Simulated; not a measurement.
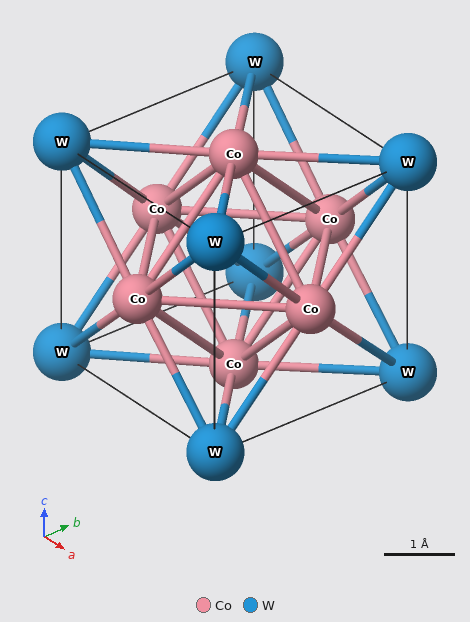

Figure 1. The structure (ball-and-stick view of the cell of the calculation, seen at an oblique angle). An atom can appear more than once, as a periodic image. Near neighbours in the periodic cell (some may lie outside the picture): Co has 8 Co at 2.51 Å and 4 W at 2.45 to 2.57 Å; W has 12 Co at 2.45 to 2.57 Å.

Run report: Co3W, single-point calculation

- system: Co3W (4 atoms in the cell)
- method: DFT PBEsol, scalar-relativistic, plane waves, PAW, spin-polarised

The structure derives from a Materials Project entry. It belongs to a series of runs on one base structure; here: atom 4 moved 0.06 A. Figures and captions count atoms from 1; the log counts them from 0 in places.

### Output
```
Engine: dft, x86_64-unknown-linux-gnu
Pseudopotentials: kind: paw
Pseudopotential: Co, paw, valence charge 17, recommended cutoff 420 eV (normal), Co.paw
Pseudopotential: W, paw, valence charge 14, recommended cutoff 420 eV (normal), W.paw
Functional definition: PBEsol
  exchange = pbesol_x
  correlation = pbesol_c
Crystal: 4 atoms, lattice volume = 44.760 Å³
Basis set: ecut = 420 eV, 895 PW (Γ), exchange–correlation on 48×48×48 points (8 copies of the dense FFT grid, shifted against one another)
Bands: 40, of which v1, the nominal top of the filled ones, is band 33 counted from 1 (32 counted from 0)
Symmetry: 1 space group operations
Space group: P1 (ITA 1), of the structure as read, at distance tolerance 3.6e-5 Å
Magnetic group: BNS 1.1 (UNI 1), of the structure as read, at distance tolerance 3.6e-5 Å
k-points: 504 of 1000 (time reversal used)
Non-local potential: Co, projectors of the file, l = 0: 3, l = 1: 2, l = 2: 3, l = 3: 1
Non-local potential: W, projectors of the file, l = 0: 3, l = 1: 2, l = 2: 2, l = 3: 1
PAW form: soft (Blöchl's): semilocal exchange-correlation on the pseudo side does not see the compensation charge
PAW frozen core: Co, regenerated for the run's functional, and the local potential with it (the file was generated under x = pbe(κ = 0.804, μ = 0.2195149727645171), c = pbe(β = 0.06672455060314922))
PAW frozen core: W, regenerated for the run's functional, and the local potential with it (the file was generated under x = pbe(κ = 0.804, μ = 0.2195149727645171), c = pbe(β = 0.06672455060314922))
PAW one-centre angular grid: Co, 590 points (default); XC on 64 Gauss nodes
PAW one-centre angular grid: W, 590 points (default); XC on 64 Gauss nodes
Initial density: superposition of atomic densities (chi_scale 0.1, normalization cell)
Starting moments: Σ|m| = 0.75 μB on 3 of 4 sites
Initial wavefunctions: pseudopotential atomic-orbital guess
Functional: x = pbesol(κ = 0.804, μ = 0.12345679012345678), c = pbesol(β = 0.046)
SCF iter   1: F=—  HF=-25535.086192 eV  |F-HF|=—  |Δ(HF+E_count)|=         —  Δρ=9.59e-2 (↑5.83e-2 ↓9.59e-2)  dr2=5.82e0  dr2_m=1.88e-1  M=-0.142 μB ∫|m|=0.214 μB  β_m=0.30  ethr=3.10e-3  ⟨swp⟩=4.7  Hψ=123576  notcnv=0
Mixer restart at iter 1: flushing history
preconditioner: auto → Kerker (q_TF=auto, 2.903 Å⁻¹)  [metal: Δε(μ)=0.005 eV  Ē_g=5.573 eV  σ=0.150 eV  W_gap=0.02  n_scr=18 (ndim 8)  ℏωp=31.9 eV  f_vac=0.000  D(μ)=3.21/eV (n_scr^D=32)]
spin=Collinear: Kerker preconditioning applied to the charge; magnetization (m = ρ↑ − ρ↓) channel mixes plain (no charge-response kernel on spin).
SCF iter   2: F=—  HF=-25532.644272 eV  |F-HF|=—  |Δ(HF+E_count)|=    2.44e0  Δρ=2.79e-2 (↑2.65e-2 ↓2.79e-2)  dr2=1.21e0  dr2_m=5.63e-2  M=-0.207 μB ∫|m|=0.294 μB  β_m=0.33  ethr=3.10e-3  ⟨swp⟩=2.0  Hψ=68793  notcnv=0  defer=1530
SCF iter   3: F=—  HF=-25533.865918 eV  |F-HF|=—  |Δ(HF+E_count)|=    1.22e0  Δρ=2.46e-2 (↑2.46e-2 ↓1.94e-2)  dr2=1.10e0  dr2_m=2.10e-2  M=-0.222 μB ∫|m|=0.317 μB  β_m=0.66  ethr=1.87e-3  ⟨swp⟩=2.0  Hψ=48355  notcnv=0  defer=1606
SCF iter   4: F=—  HF=-25535.934633 eV  |F-HF|=—  |Δ(HF+E_count)|=    2.07e0  Δρ=2.12e-2 (↑1.65e-2 ↓2.12e-2)  dr2=6.79e-1  dr2_m=2.54e-3  M=-0.275 μB ∫|m|=0.396 μB  β_m=0.76  ethr=1.69e-3  ⟨swp⟩=2.6  Hψ=67290  notcnv=0  defer=1606
SCF iter   5: F=—  HF=-25535.925530 eV  |F-HF|=—  |Δ(HF+E_count)|=   9.10e-3  Δρ=6.47e-3 (↑6.47e-3 ↓6.40e-3)  dr2=3.72e-2  dr2_m=4.25e-6  M=-0.271 μB ∫|m|=0.401 μB  β_m=0.88  ethr=1.05e-3  ⟨swp⟩=2.4  Hψ=64065  notcnv=0  defer=1924
SCF iter   6: F=—  HF=-25535.928040 eV  |F-HF|=—  |Δ(HF+E_count)|=   2.51e-3  Δρ=3.48e-3 (↑3.48e-3 ↓3.41e-3)  dr2=1.16e-2  dr2_m=5.14e-5  M=-0.274 μB ∫|m|=0.408 μB  β_m=0.64  ethr=5.73e-5  ⟨swp⟩=2.0  Hψ=60561  notcnv=0  defer=1924
SCF iter   7: F=—  HF=-25535.926897 eV  |F-HF|=—  |Δ(HF+E_count)|=   1.14e-3  Δρ=1.05e-3 (↑3.79e-4 ↓1.05e-3)  dr2=8.77e-4  dr2_m=9.57e-5  M=-0.277 μB ∫|m|=0.412 μB  β_m=0.73  ethr=1.78e-5  ⟨swp⟩=2.0  Hψ=55786  notcnv=0  defer=1924
SCF iter   8: F=—  HF=-25535.926801 eV  |F-HF|=—  |Δ(HF+E_count)|=   9.61e-5  Δρ=1.15e-3 (↑4.35e-4 ↓1.15e-3)  dr2=2.11e-4  dr2_m=2.43e-4  M=-0.289 μB ∫|m|=0.429 μB  β_m=0.66  ethr=1.35e-6  ⟨swp⟩=1.2  Hψ=40637  notcnv=0  defer=1922
SCF iter   9: F=-25535.926348 eV  HF=-25535.926920 eV  |F-HF|=5.72e-4  |Δ(HF+E_count)|=   1.20e-4  Δρ=9.34e-4 (↑9.34e-4 ↓8.92e-4)  dr2=6.63e-4  dr2_m=1.15e-6  M=-0.330 μB ∫|m|=0.493 μB  β_m=0.86  ethr=3.24e-7  ⟨swp⟩=2.0  Hψ=73493  notcnv=0  defer=1922
SCF iter  10: F=-25535.926313 eV  HF=-25535.926816 eV  |F-HF|=5.03e-4  |Δ(HF+E_count)|=   1.04e-4  Δρ=7.38e-4 (↑7.00e-4 ↓7.38e-4)  dr2=6.58e-4  dr2_m=3.36e-7  M=-0.345 μB ∫|m|=0.518 μB  β_m=0.72  ethr=3.24e-7  ⟨swp⟩=2.0  Hψ=73595  notcnv=0  defer=1922
SCF iter  11: F=-25535.926625 eV  HF=-25535.926811 eV  |F-HF|=1.87e-4  |Δ(HF+E_count)|=   4.95e-6  Δρ=4.83e-4 (↑4.03e-4 ↓4.83e-4)  dr2=2.53e-4  dr2_m=8.51e-7  M=-0.341 μB ∫|m|=0.512 μB  β_m=0.66  ethr=3.24e-7  ⟨swp⟩=2.0  Hψ=56594  notcnv=0  defer=1921
SCF iter  12: F=-25535.926794 eV  HF=-25535.926800 eV  |F-HF|=6.10e-6  |Δ(HF+E_count)|=   1.15e-5  Δρ=1.07e-4 (↑7.29e-5 ↓1.07e-4)  dr2=7.54e-6  dr2_m=1.50e-6  M=-0.337 μB ∫|m|=0.506 μB  β_m=0.70  ethr=3.24e-7  ⟨swp⟩=2.0  Hψ=51675  notcnv=0  defer=1921
SCF iter  13: F=-25535.926800 eV  HF=-25535.926800 eV  |F-HF|=1.90e-8  |Δ(HF+E_count)|=   3.62e-7  Δρ=5.25e-5 (↑4.09e-5 ↓5.25e-5)  dr2=4.05e-7  dr2_m=7.56e-7  M=-0.340 μB ∫|m|=0.510 μB  β_m=0.85  ethr=1.16e-8  ⟨swp⟩=2.0  Hψ=57657  notcnv=0  defer=1921
SCF iter  14: F=-25535.926798 eV  HF=-25535.926800 eV  |F-HF|=1.78e-6  |Δ(HF+E_count)|=   3.41e-7  Δρ=5.09e-5 (↑5.09e-5 ↓3.87e-5)  dr2=2.47e-6  dr2_m=4.54e-8  M=-0.342 μB ∫|m|=0.514 μB  β_m=0.85  ethr=6.23e-10  ⟨swp⟩=2.1  Hψ=73556  notcnv=0  defer=1921
SCF iter  15: F=-25535.926800 eV  HF=-25535.926800 eV  |F-HF|=4.53e-8  |Δ(HF+E_count)|=   3.18e-8  Δρ=2.38e-5 (↑1.55e-5 ↓2.38e-5)  dr2=4.54e-8  dr2_m=1.52e-7  M=-0.342 μB ∫|m|=0.514 μB  β_m=0.86  ethr=6.23e-10  ⟨swp⟩=2.0  Hψ=73310  notcnv=0  defer=1921
SCF iter  16: F=-25535.926800 eV  HF=-25535.926800 eV  |F-HF|=2.54e-8  |Δ(HF+E_count)|=   8.97e-9  Δρ=6.27e-6 (↑6.27e-6 ↓5.30e-6)  dr2=4.23e-8  dr2_m=3.23e-10  M=-0.344 μB ∫|m|=0.516 μB  β_m=0.93  ethr=6.98e-11  ⟨swp⟩=2.6  Hψ=73356  notcnv=0  defer=1921
SCF iter  17: F=-25535.926800 eV  HF=-25535.926800 eV  |F-HF|=1.37e-7  |Δ(HF+E_count)|=   8.83e-9  Δρ=1.02e-5 (↑1.02e-5 ↓9.96e-6)  dr2=1.49e-7  dr2_m=4.83e-11  M=-0.344 μB ∫|m|=0.516 μB  β_m=0.97  ethr=6.50e-11  ⟨swp⟩=1.0  Hψ=40322  notcnv=0  defer=1921
SCF iter  18: F=-25535.926800 eV  HF=-25535.926800 eV  |F-HF|=2.86e-9  |Δ(HF+E_count)|=   8.57e-9  Δρ=1.43e-6 (↑1.43e-6 ↓1.41e-6)  dr2=2.78e-9  dr2_m=8.53e-12  M=-0.344 μB ∫|m|=0.516 μB  ethr=6.50e-11  ⟨swp⟩=12.3  Hψ=239168  notcnv=0
SCF 1 converged in 18 iterations: F = -25535.926800 eV  dr2 = 2.78e-9
  greatest PAW one-centre occupation: 1.000 electrons in one spin orbital (limit 2), on the Co atom at site 1 (counted from 0), in its partial waves of l = 0
```

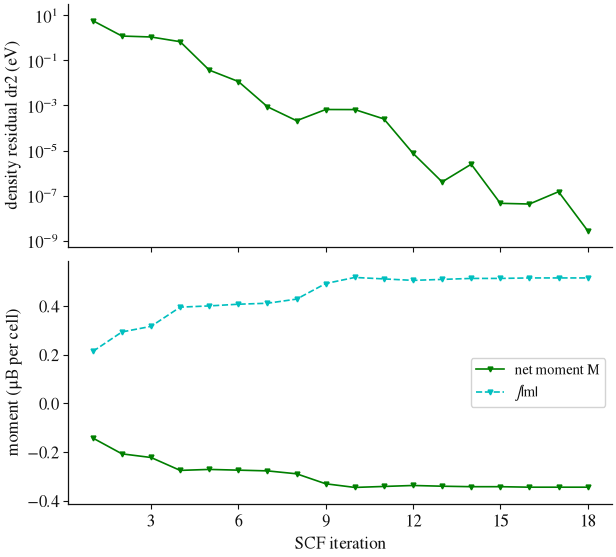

Figure 2. Convergence of the self-consistent field: density residual dr2 and magnetic moment against the SCF iteration. The residual falls unevenly and jumps up by a factor of two or more 3 times on the way down. The net moment goes from −0.1 to −0.3 μB per cell.

```
at 1 of the mixer's solves, the last at iteration 8, it left a direction of its history that read negative out of its fit and stepped the other way along it
SCF converged after 18 iterations
Magnetization: -0.3438 μB (32.3281 up, 32.6719 down)
Absolute magnetization: 0.5164 μB (∫|ρ↑−ρ↓|, with the PAW one-centre terms)
Spin contamination: 0.0051 ħ² per cell (⟨S²⟩ above its minimum at these occupations)
Per-site moments (μB) at R_I (Å): [(-0.14187825423923223, 1.0112510086985167), (-0.14247712854559877, 1.025485378621522), (-0.1421478844381119, 1.0212598384227445), (0.03932699082612527, 1.0112510086985167)]
Free energy (F): -25535.926800 eV
Harris-Foulkes:  -25535.926800 eV  (|F-HF|=2.86e-9)
Internal energy: -25535.886421 eV  (E = F + TS)
E sigma→0 (E₀):  -25535.906611 eV
Entropy (-TS):   -0.040379 eV (-10.095 meV/atom)
Fermi energy:    21.718030 eV
--- Per-component energies (eV) ---
  E_band       = -678.023985
  E_kinetic    = 1824.315401
  E_local      = -9081.831871  (includes V_loc(G=0)·N_el)
  E_nonlocal   = 1365.838556
  E_hartree    = 3830.029655
  E_xc         = -742.987850
  E_vxc        = -858.230800  (∫ρ·V_xc dr)
  E_paw        = -12882.773597  (= ΣΔE_a)
  E_vpaw       = -1588.175577  (= ΣTr[D̂ρ^β])
  E_aug_tail   = 0.000081  (compensation charges beyond the density's cutoff)
  E_ewald      = -9849.263845
  E_core_change = 0.787050  (= ΣΔE_core)
  E_smearing   = -0.040379  (= −TS)
  E_closure    = 0.000000  (closes the sum)
  Σ components = -25535.926800   (vs F -25535.926800, Δ=0.00e0)
--- Forces (eV/Å), atoms counted from 1 ---
  atom   1  Co    -0.13998523     0.19625854    -0.00104114
  atom   2  Co    -0.13721031     0.05310464    -0.00392184
  atom   3  Co    -0.03715013     0.19429575    -0.00396114
  atom   4  W      0.31434591    -0.44366216     0.00892409
  max |Σ_I F_I| component: 3.22e-6 eV/Å
--- Stress (GPa, compression-positive) ---
        0.195394      -0.206918       0.004128
       -0.206918       0.224173      -0.005850
        0.004128      -0.005850       0.165555
  P = ⅓ Tr σ = 0.1950 GPa (1.950 kbar)
--- Band table (eV; the first three rows and the last of 1008) ---
  k-point 0 ↑: bands = ["-72.9891", "-72.9397", "-72.9366", "-52.6426", "-36.5104", "-36.5077", "-36.5056", "-36.4258", "-36.4231", "-36.4220", "-36.2330", "-36.2316", "-36.2299", "-16.8834", "-16.8820", "-16.8819", "11.9992", "15.5810", "15.5840", "17.0049", "17.0099", "17.0105", "17.1860", "19.7929", "19.7950", "19.8059", "21.2472", "21.2532", "21.7993", "22.1763", "22.1797", "22.1808", "23.6093", "23.6751", "24.3967", "24.4307", "24.5058", "25.0852", "25.0862", "25.0905"]
  k-point 1 ↑: bands = ["-72.9879", "-72.9407", "-72.9366", "-52.6426", "-36.5076", "-36.5038", "-36.5029", "-36.4268", "-36.4234", "-36.4229", "-36.2371", "-36.2333", "-36.2316", "-16.8903", "-16.8839", "-16.8825", "12.1516", "15.6683", "15.6846", "17.0524", "17.0825", "17.0912", "17.2374", "19.7235", "19.8415", "19.8547", "21.1848", "21.2675", "21.7393", "21.8874", "21.8879", "22.1810", "23.2183", "23.5022", "23.8390", "23.9413", "24.3494", "25.0581", "25.8873", "25.8905"]
  k-point 2 ↑: bands = ["-72.9846", "-72.9438", "-72.9366", "-52.6425", "-36.4997", "-36.4952", "-36.4928", "-36.4300", "-36.4257", "-36.4242", "-36.2483", "-36.2379", "-36.2361", "-16.9121", "-16.8853", "-16.8839", "12.5930", "15.9136", "15.9377", "17.2147", "17.2964", "17.3017", "17.3920", "19.5191", "19.9841", "19.9970", "20.9981", "21.1932", "21.2005", "21.3012", "21.5629", "22.1815", "22.2259", "23.1058", "23.1500", "23.4387", "24.0936", "25.0217", "27.0849", "27.0863"]
  k-point 503 ↓: bands = ["-73.1311", "-73.1289", "-73.1267", "-52.6158", "-36.7016", "-36.6970", "-36.6957", "-36.6443", "-36.5162", "-36.5117", "-36.5104", "-36.3823", "-36.3805", "-16.9043", "-16.9029", "-16.9029", "15.8181", "15.8233", "15.8237", "16.6881", "19.4634", "19.4661", "19.4702", "19.5780", "19.5970", "19.7386", "19.7408", "19.7465", "21.0483", "21.7135", "21.7145", "21.7159", "21.8515", "21.8531", "21.8580", "23.2871", "23.2993", "23.3126", "24.4143", "24.4352"]
--- Löwdin populations: 4 sites ---
  site symbol       q [e]    m [muB]
     0     Co     16.7635    -0.1421
     1     Co     16.7637    -0.1429
     2     Co     16.7636    -0.1425
     3      W     13.9514     0.0654
  spilling = 0.011658 (of n_electrons = 65.000000)
```

### File populations.tsv
```
# site	symbol	l	j	q_up	q_dn
# orbitals = lowdin
# n_electrons = 65.000000
# spilling = 0.011658
0	Co	0_3S	-	0.990334	0.990263
0	Co	0_4S	-	0.427082	0.423002
0	Co	1_3P	-	2.997673	2.997596
0	Co	2_3D	-	3.895619	4.041918
1	Co	0_3S	-	0.990365	0.990295
1	Co	0_4S	-	0.427042	0.422968
1	Co	1_3P	-	2.997688	2.997611
1	Co	2_3D	-	3.895331	4.042424
2	Co	0_3S	-	0.990350	0.990279
2	Co	0_4S	-	0.427062	0.422985
2	Co	1_3P	-	2.997680	2.997604
2	Co	2_3D	-	3.895472	4.042173
3	W	0_5S	-	0.982386	0.982398
3	W	0_6S	-	0.512222	0.509704
3	W	1_5P	-	2.994017	2.993872
3	W	2_5D	-	2.519801	2.457046
```

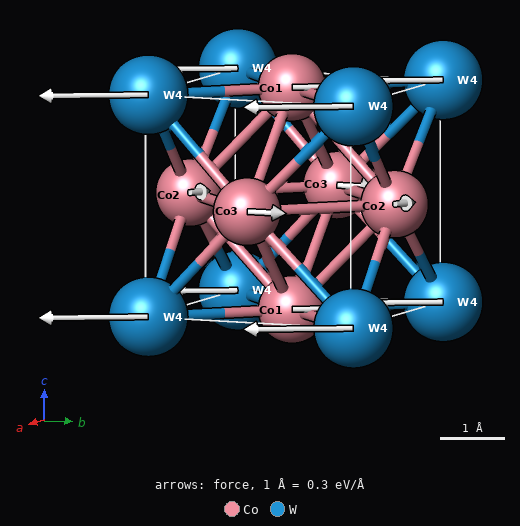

Figure 3. Forces on the atoms as white arrows (ball-and-stick view of the cell of the calculation, seen slightly off an axis; atoms are numbered from 1 in the order of the input). The largest act on W4 (0.54 eV/Å); Co1 (0.24 eV/Å); Co3 (0.20 eV/Å). The geometry is not a stationary point of this energy.

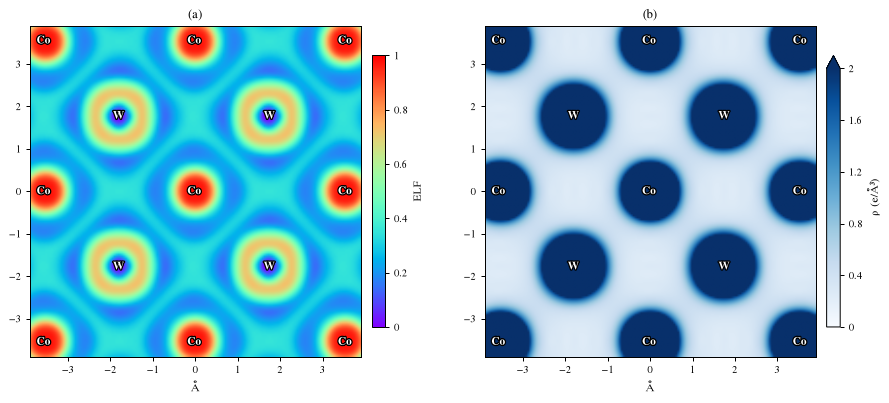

Figure 4. (a) ELF; (b) valence pseudo-density on the (001) plane of the conventional cell. Atoms in the plane: Co and W. Co–W (2.49 Å): ρ is about 0.46 e/Å³ halfway; the ELF is about 0.30 at the midpoint (no localised pair between them). Co–W (2.54 Å): ρ at the midpoint is about 0.42 e/Å³; the ELF is about 0.30 at the midpoint; no shared electron pair. Away from the nuclei the density in this plane falls to 0.24 e/Å³ at its lowest. The strong features right at Co and W lie inside the PAW spheres (semicore, d or f shells) and say nothing about bonding. In a PAW calculation such maps are meaningful between the atoms, not at the nuclei.

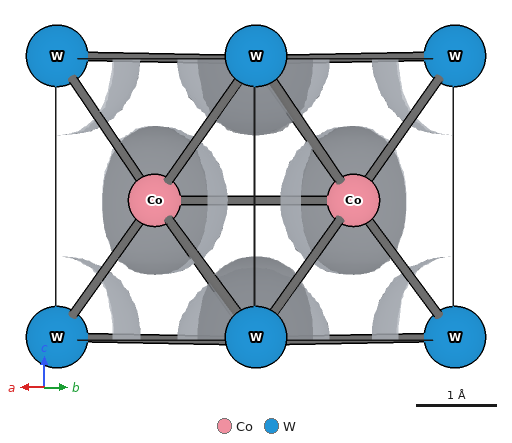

Figure 5. Isosurface of the valence pseudo-density at 0.6 e/Å³ (grey), seen along [110]. Sticks mark near contacts. The outline is the cell set on symmetry axes. At this value the density breaks into separate islands; it holds about 85 % of the electrons treated as valence (semicore included). It is pinched off along the Co–W (2.45 Å), Co–Co (2.51 Å), Co–W (2.50 Å) and Co–W (2.55 Å) contacts. On the grid the lowest density along these lines, outside the cores, is 0.49 e/Å³ (Co–W, 2.45 Å), 0.35 e/Å³ (Co–Co, 2.51 Å), 0.45 e/Å³ (Co–W, 2.50 Å) and 0.41 e/Å³ (Co–W, 2.55 Å).

This output came from the following input.

### Input file
```yaml
crystal:
  lattice:
    - [3.5505646006, 0.0, 0.0]
    - [0.0, 3.5505646006, 0.0]
    - [0.0, 0.0, 3.5505646006]
  atoms:
    - { symbol: Co, position: [0.502440094, 0.496551946, 6.91929e-05], spin: -0.25 }
    - { symbol: Co, position: [0.502440094, -0.003448054, 0.5000691929], spin: -0.25 }
    - { symbol: Co, position: [0.002440094, 0.496551946, 0.5000691929], spin: -0.25 }
    - { symbol: W, position: [-0.0073202821, 0.010344162, -0.0002075788] }
basis:
  ecutwfc: 420
kpoints:
  mp_grid: { grid: [10, 10, 10] }
hamiltonian:
  xc: pbesol
scf:
  occupations: { method: gaussian, width: 0.15 }
output:
  forces: true
  stress: true
  eigenvalues: true
  populations: true
  write_density: true
  write_potential: true
  elf: true
  volumetric_format: npy
magnetization:
  spin_polarized: true
```

Command:
```bash
dft run input.yaml --threads 2 --pin off --max-ram 5120MiB --backend cpu --events-out ev --progress --plain --runs-dir out
```

### Results in brief

| quantity | value |
| --- | --- |
| outcome | converged |
| space group (tolerance 0.01 Å) | Pm (6) |
| electrons treated | 65 |
| free energy | −25535.9268 eV |
| Fermi energy | 21.718 eV |
| gap on the k-point mesh | none (metallic) |
| net moment of the cell | −0.34 μB |
| integrated absolute moment | 0.52 μB |
| pressure | 0.20 GPa |
| largest force (length of the vector) | 0.544 eV/Å |
| hardware | 2 threads of Intel Xeon (Sapphire Rapids), 16 GiB of memory available, shared host |
| wall time | 2.1 min (CPU time 4.1 min) |
| peak memory | 1.5 GiB |

### Notes

Spin–orbit coupling is left out, which matters for W.
